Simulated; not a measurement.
**Run report: NiSi, geometry relaxation (part 1 of 2)**

System: NiSi (Pmmn, 4 atoms in the cell).
Method: DFT, LDA, PAW with the program's earlier generated frozen-core files (soft_1), scalar-relativistic, PAW set soft_1, no spin polarisation.

The structure derives from a Materials Project entry. Its volume is 0.97 times that of the source entry. It belongs to a series of runs on one base structure; here: cell and atoms relaxed from 0.97 times the given volume. Figures and captions count atoms from 1; the log counts them from 0 in places.

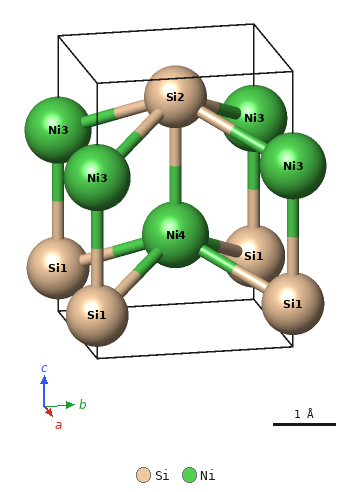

The starting structure (ball-and-stick view of the cell of the calculation, seen slightly off an axis; atoms are numbered from 1 in the order of the input).

### Key numbers

| quantity | value |
| --- | --- |
| outcome | converged |
| space group (tolerance 0.01 Å) | Pmmn (59) |
| electrons treated | 44 |
| free energy | −12766.2893 eV |
| Fermi energy | 16.340 eV |
| pressure | −0.01 GPa |
| final volume | 44.06 Å³ |
| field gradient V_zz (10²¹ V/m²) | Si −3.09, Si −3.09, Ni −1.13, Ni −1.13 |
| largest force (length of the vector) at the end | 0.002 eV/Å |
| final cell | a = 2.916 Å, b = 3.256 Å, c = 4.641 Å, α = 90.00°, β = 90.00°, γ = 90.00° |
| hardware | 1 thread of Intel Xeon (Sapphire Rapids), 64 GiB of memory available, shared host |
| wall time | 28 s |
| peak memory | 0.48 GiB |

### Notes

Warnings of the run: the PAW datasets were made with another functional. The run has no spin polarisation, so a magnetic state may lie lower.

### The input
```yaml
crystal:
  lattice:
    - [2.9130436714, 0.0, 0.0]
    - [0.0, 3.247188673, 0.0]
    - [0.0, 0.0, 4.6301965926]
  atoms:
    - { symbol: Si, position: [0.0, 0.0, 0.15685684] }
    - { symbol: Si, position: [0.5, 0.5, 0.84314316] }
    - { symbol: Ni, position: [0.0, 0.0, 0.65750441] }
    - { symbol: Ni, position: [0.5, 0.5, 0.34249559] }
kpoints:
  mp_grid: { grid: [11, 10, 7] }
scf:
  occupations: { method: fermi_dirac, width: 0.05 }
hamiltonian:
  xc: lda
  pseudopotentials: { kind: paw, paw: { folder: soft_1 } }
output:
  forces: true
  stress: true
  efg: { contact_densities: true }
relax:
  f_tol: 0.005
  max_steps: 80
  cell: {}
```

Run as:
```bash
dft run input.yaml --threads 1 --pin off --max-ram 3072MiB --backend cpu --events-out ev --progress --plain --runs-dir out
```

### What the program printed
```
Warning: [file] the record states the generating functional pbe (its physics header spells it `PBE`), which answers neither for hamiltonian.xc's functional nor for the lda family's — results may be inconsistent (PPs are generated against a specific XC)
Warning: [file] the record states the generating functional pbe (its physics header spells it `PBE`), which answers neither for hamiltonian.xc's functional nor for the lda family's — results may be inconsistent (PPs are generated against a specific XC)
Engine: dft, x86_64-unknown-linux-gnu
Pseudopotentials: kind: paw
Pseudopotential: Si, paw, valence charge 4, recommended cutoff 420 eV (normal), [file]
Pseudopotential: Ni, paw, valence charge 18, recommended cutoff 420 eV (normal), [file]
Functional definition: SPW92
  exchange = slater_x
  correlation = pw_c
Crystal: 4 atoms, lattice volume = 43.798 Å³
Basis set: ecut = 420 eV, 873 PW (Γ)
Bands: 27, of which v1, the nominal top of the filled ones, is band 22 counted from 1 (21 counted from 0)
Symmetry: 8 space group operations
Space group: Pmmn (ITA 59), of the structure as read, at distance tolerance 3.5e-5 Å
k-points: 144 of 770
Non-local potential: Si, projectors of the file, l = 0: 2, l = 1: 2, l = 2: 1
Non-local potential: Ni, projectors of the file, l = 0: 3, l = 1: 2, l = 2: 3, l = 3: 1
PAW form: soft (Blöchl's): semilocal exchange-correlation on the pseudo side does not see the compensation charge
PAW frozen core: Si, regenerated for the run's functional, and the local potential with it (the file was generated under x = pbe(κ = 0.804, μ = 0.2195149727645171), c = pbe(β = 0.06672455060314922))
PAW frozen core: Ni, regenerated for the run's functional, and the local potential with it (the file was generated under x = pbe(κ = 0.804, μ = 0.2195149727645171), c = pbe(β = 0.06672455060314922))
PAW one-centre angular grid: Si, 110 points (default); XC on 64 Gauss nodes
PAW one-centre angular grid: Ni, 590 points (default); XC on 64 Gauss nodes
Initial density: superposition of atomic densities (chi_scale 0.1, normalization cell, long waves kept (reshape's long-wave potential 0.00 eV rms))
Initial wavefunctions: pseudopotential atomic-orbital guess
Functional: x = slater, c = lda
SCF iter   1: F=—  HF=-12766.994897 eV  |F-HF|=—  |Δ(HF+E_count)|=         —  Δρ=7.48e-2  dr2=3.03e0  ethr=3.10e-3  ⟨swp⟩=6.4  Hψ=17564  notcnv=0
preconditioner: auto → Kerker (q_TF=auto, 2.730 Å⁻¹)  [metal: Δε(μ)=0.011 eV  Ē_g=8.239 eV  σ=0.050 eV  W_gap=0.06  n_scr=16 (ndim 8)  ℏωp=29.7 eV  f_vac=0.000  D(μ)=1.07/eV (n_scr^D=4)]
SCF iter   2: F=—  HF=-12766.554963 eV  |F-HF|=—  |Δ(HF+E_count)|=   4.40e-1  Δρ=3.45e-2  dr2=8.71e-1  ethr=3.10e-3  ⟨swp⟩=2.0  Hψ=5660  notcnv=0  defer=65
SCF iter   3: F=—  HF=-12766.318021 eV  |F-HF|=—  |Δ(HF+E_count)|=   2.37e-1  Δρ=1.99e-2  dr2=1.93e-1  ethr=1.98e-3  ⟨swp⟩=2.8  Hψ=6510  notcnv=0  defer=65
SCF iter   4: F=—  HF=-12766.286931 eV  |F-HF|=—  |Δ(HF+E_count)|=   3.11e-2  Δρ=4.87e-3  dr2=6.32e-3  ethr=4.38e-4  ⟨swp⟩=2.2  Hψ=5737  notcnv=0  defer=63
SCF iter   5: F=—  HF=-12766.286456 eV  |F-HF|=—  |Δ(HF+E_count)|=   4.75e-4  Δρ=1.13e-3  dr2=6.08e-4  ethr=1.44e-5  ⟨swp⟩=2.2  Hψ=6565  notcnv=0  defer=58
SCF iter   6: F=—  HF=-12766.286551 eV  |F-HF|=—  |Δ(HF+E_count)|=   9.47e-5  Δρ=4.39e-4  dr2=9.22e-5  ethr=1.38e-6  ⟨swp⟩=2.5  Hψ=6459  notcnv=0  defer=58
SCF iter   7: F=—  HF=-12766.286572 eV  |F-HF|=—  |Δ(HF+E_count)|=   2.13e-5  Δρ=9.17e-5  dr2=5.00e-6  ethr=2.09e-7  ⟨swp⟩=2.3  Hψ=5833  notcnv=0  defer=58
SCF iter   8: F=—  HF=-12766.286571 eV  |F-HF|=—  |Δ(HF+E_count)|=   1.13e-6  Δρ=1.95e-5  dr2=1.51e-7  ethr=1.14e-8  ⟨swp⟩=2.1  Hψ=5400  notcnv=0  defer=58
SCF iter   9: F=-12766.286571 eV  HF=-12766.286571 eV  |F-HF|=2.53e-9  |Δ(HF+E_count)|=   5.96e-8  Δρ=4.08e-6  dr2=4.00e-9  ethr=2.27e-10  ⟨swp⟩=4.1  Hψ=14012  notcnv=0
SCF 1 converged in 9 iterations: F = -12766.286571 eV  dr2 = 4.00e-9
  greatest PAW one-centre occupation: 1.001 electrons in one spin orbital (limit 2), on the Ni atom at site 3 (counted from 0), in its partial waves of l = 1
relax step   1: F+E_penalty+E_count = -12766.28657085 eV  Δ(F+E_penalty+E_count) = +0.000e0 eV  max|allowed force component| = 1.697e-1 eV/Å  Δτ_max = 0.0000 Å  P = +1.152 GPa  Ω = 43.798 Å³  (9 SCF iters, dr2 threshold 1.00e-7 eV, accepted)
Crystal: 4 atoms, lattice volume = 43.949 Å³
Initial density: handed on by an earlier stage of this run
Initial wavefunctions: those handed on with the density
iter 1 solved again at ethr=7.89e-7 eV; its pass at ethr=3.10e-3 eV (dr2=3.47e-4 eV) is discarded
SCF iter   1: F=—  HF=-12766.288467 eV  |F-HF|=—  |Δ(HF+E_count)|=         —  Δρ=8.48e-4  dr2=3.17e-4  ethr=7.89e-7  ⟨swp⟩=2.0  Hψ=19316  notcnv=0
preconditioner: auto → Kerker (q_TF=auto, 2.729 Å⁻¹)  [metal: Δε(μ)=0.003 eV  Ē_g=7.827 eV  σ=0.050 eV  W_gap=0.02  n_scr=16 (ndim 8)  ℏωp=29.6 eV  f_vac=0.000  D(μ)=1.24/eV (n_scr^D=6)]
SCF iter   2: F=—  HF=-12766.288430 eV  |F-HF|=—  |Δ(HF+E_count)|=   3.71e-5  Δρ=2.93e-4  dr2=6.98e-5  ethr=7.21e-7  ⟨swp⟩=1.0  Hψ=3888  notcnv=0
SCF iter   3: F=—  HF=-12766.288417 eV  |F-HF|=—  |Δ(HF+E_count)|=   1.34e-5  Δρ=9.18e-5  dr2=8.69e-6  ethr=1.59e-7  ⟨swp⟩=2.3  Hψ=5608  notcnv=0
SCF iter   4: F=—  HF=-12766.288415 eV  |F-HF|=—  |Δ(HF+E_count)|=   1.34e-6  Δρ=4.47e-5  dr2=7.38e-7  ethr=1.97e-8  ⟨swp⟩=2.2  Hψ=5358  notcnv=0
iter 5 did not close the SCF: its close was put off for the readings that it lacked (scf_convergence_deferred on its scf_iter line)
SCF iter   5: F=-12766.288415 eV  HF=-12766.288415 eV  |F-HF|=2.26e-8  |Δ(HF+E_count)|=   1.96e-7  Δρ=9.80e-6  dr2=4.60e-8  ethr=1.68e-9  ⟨swp⟩=2.1  Hψ=5466  notcnv=0
SCF iter   6: F=-12766.288415 eV  HF=-12766.288415 eV  |F-HF|=4.13e-9  |Δ(HF+E_count)|=  4.15e-10  Δρ=2.84e-6  dr2=5.21e-9  ethr=1.05e-10  ⟨swp⟩=2.0  Hψ=12495  notcnv=0
SCF 2 converged in 6 iterations: F = -12766.288415 eV  dr2 = 5.21e-9
relax step   2: F+E_penalty+E_count = -12766.28841510 eV  Δ(F+E_penalty+E_count) = -1.844e-3 eV  max|allowed force component| = 9.746e-2 eV/Å  Δτ_max = 0.0045 Å  P = +0.497 GPa  Ω = 43.949 Å³  energy of the carried Pulay correction = -5.153e-5 eV  (6 SCF iters, dr2 threshold 4.00e-7 eV, accepted)
Crystal: 4 atoms, lattice volume = 44.065 Å³
Basis set: ecut = 420 eV, 881 PW (Γ)
iter 1 solved again at ethr=1.53e-6 eV; its pass at ethr=3.10e-3 eV (dr2=6.74e-4 eV) is discarded
SCF iter   1: F=—  HF=-12766.289311 eV  |F-HF|=—  |Δ(HF+E_count)|=         —  Δρ=1.04e-3  dr2=6.85e-4  ethr=1.53e-6  ⟨swp⟩=2.0  Hψ=19439  notcnv=0
preconditioner: auto → Kerker (q_TF=auto, 2.728 Å⁻¹)  [metal: Δε(μ)=0.041 eV  Ē_g=7.814 eV  σ=0.050 eV  W_gap=0.20  n_scr=16 (ndim 8)  ℏωp=29.6 eV  f_vac=0.000  D(μ)=1.24/eV (n_scr^D=6)]
SCF iter   2: F=—  HF=-12766.289243 eV  |F-HF|=—  |Δ(HF+E_count)|=   6.86e-5  Δρ=4.33e-4  dr2=2.15e-4  ethr=1.53e-6  ⟨swp⟩=1.0  Hψ=3888  notcnv=0
SCF iter   3: F=—  HF=-12766.289192 eV  |F-HF|=—  |Δ(HF+E_count)|=   5.12e-5  Δρ=1.83e-4  dr2=2.38e-5  ethr=4.90e-7  ⟨swp⟩=2.3  Hψ=5331  notcnv=0
SCF iter   4: F=—  HF=-12766.289188 eV  |F-HF|=—  |Δ(HF+E_count)|=   4.05e-6  Δρ=7.14e-5  dr2=1.53e-6  ethr=5.41e-8  ⟨swp⟩=2.1  Hψ=5397  notcnv=0
iter 5 did not close the SCF: its close was put off for the readings that it lacked (scf_convergence_deferred on its scf_iter line)
SCF iter   5: F=-12766.289187 eV  HF=-12766.289187 eV  |F-HF|=8.14e-8  |Δ(HF+E_count)|=   3.59e-7  Δρ=1.58e-5  dr2=1.30e-7  ethr=3.47e-9  ⟨swp⟩=2.4  Hψ=5706  notcnv=0
SCF iter   6: F=-12766.289187 eV  HF=-12766.289187 eV  |F-HF|=1.02e-8  |Δ(HF+E_count)|=   1.09e-8  Δρ=4.86e-6  dr2=1.36e-8  ethr=2.96e-10  ⟨swp⟩=2.4  Hψ=12962  notcnv=0
SCF 3 converged in 6 iterations: F = -12766.289187 eV  dr2 = 1.36e-8
relax step   3: F+E_penalty+E_count = -12766.28918724 eV  Δ(F+E_penalty+E_count) = -7.721e-4 eV  max|allowed force component| = 1.132e-2 eV/Å  Δτ_max = 0.0052 Å  P = -0.029 GPa  Ω = 44.065 Å³  energy of the carried Pulay correction = -9.103e-5 eV  (6 SCF iters, dr2 threshold 4.00e-7 eV, accepted)
Crystal: 4 atoms, lattice volume = 44.057 Å³
iter 1 solved again at ethr=3.22e-8 eV; its pass at ethr=3.10e-3 eV (dr2=1.42e-5 eV) is discarded
SCF iter   1: F=—  HF=-12766.289210 eV  |F-HF|=—  |Δ(HF+E_count)|=         —  Δρ=1.20e-4  dr2=1.53e-5  ethr=3.22e-8  ⟨swp⟩=2.0  Hψ=19197  notcnv=0
preconditioner: auto → Kerker (q_TF=auto, 2.728 Å⁻¹)  [metal: Δε(μ)=0.006 eV  Ē_g=7.807 eV  σ=0.050 eV  W_gap=0.03  n_scr=16 (ndim 8)  ℏωp=29.6 eV  f_vac=0.000  D(μ)=1.24/eV (n_scr^D=6)]
SCF iter   2: F=—  HF=-12766.289208 eV  |F-HF|=—  |Δ(HF+E_count)|=   2.01e-6  Δρ=6.94e-5  dr2=6.66e-6  ethr=3.22e-8  ⟨swp⟩=1.0  Hψ=3888  notcnv=0
SCF iter   3: F=—  HF=-12766.289206 eV  |F-HF|=—  |Δ(HF+E_count)|=   1.64e-6  Δρ=2.17e-5  dr2=2.39e-7  ethr=1.51e-8  ⟨swp⟩=2.0  Hψ=5474  notcnv=0
SCF iter   4: F=—  HF=-12766.289206 eV  |F-HF|=—  |Δ(HF+E_count)|=   3.56e-8  Δρ=9.68e-6  dr2=2.43e-8  ethr=5.43e-10  ⟨swp⟩=2.2  Hψ=5494  notcnv=0
iter 5 did not close the SCF: its close was put off for the readings that it lacked (scf_convergence_deferred on its scf_iter line)
SCF iter   5: F=-12766.289206 eV  HF=-12766.289206 eV  |F-HF|=1.83e-9  |Δ(HF+E_count)|=   4.87e-9  Δρ=2.23e-6  dr2=2.46e-9  ethr=5.52e-11  ⟨swp⟩=2.7  Hψ=7065  notcnv=0
SCF iter   6: F=-12766.289206 eV  HF=-12766.289206 eV  |F-HF|=1.86e-10  |Δ(HF+E_count)|=  4.66e-10  Δρ=8.63e-7  dr2=3.30e-10  ethr=5.59e-12  ⟨swp⟩=2.1  Hψ=12184  notcnv=0
SCF 4 converged in 6 iterations: F = -12766.289206 eV  dr2 = 3.30e-10
relax step   4: F+E_penalty+E_count = -12766.28920614 eV  Δ(F+E_penalty+E_count) = -1.890e-5 eV  max|allowed force component| = 1.642e-3 eV/Å  Δτ_max = 0.0005 Å  P = -0.016 GPa  Ω = 44.057 Å³  energy of the carried Pulay correction = -8.861e-5 eV  (6 SCF iters, dr2 threshold 1.94e-8 eV, accepted)
Initial wavefunctions: pseudopotential atomic-orbital guess (no wavefunctions were taken with the density)
iter 1 solved again at ethr=4.48e-7 eV; its pass at ethr=3.10e-3 eV (dr2=1.97e-4 eV) is discarded
```
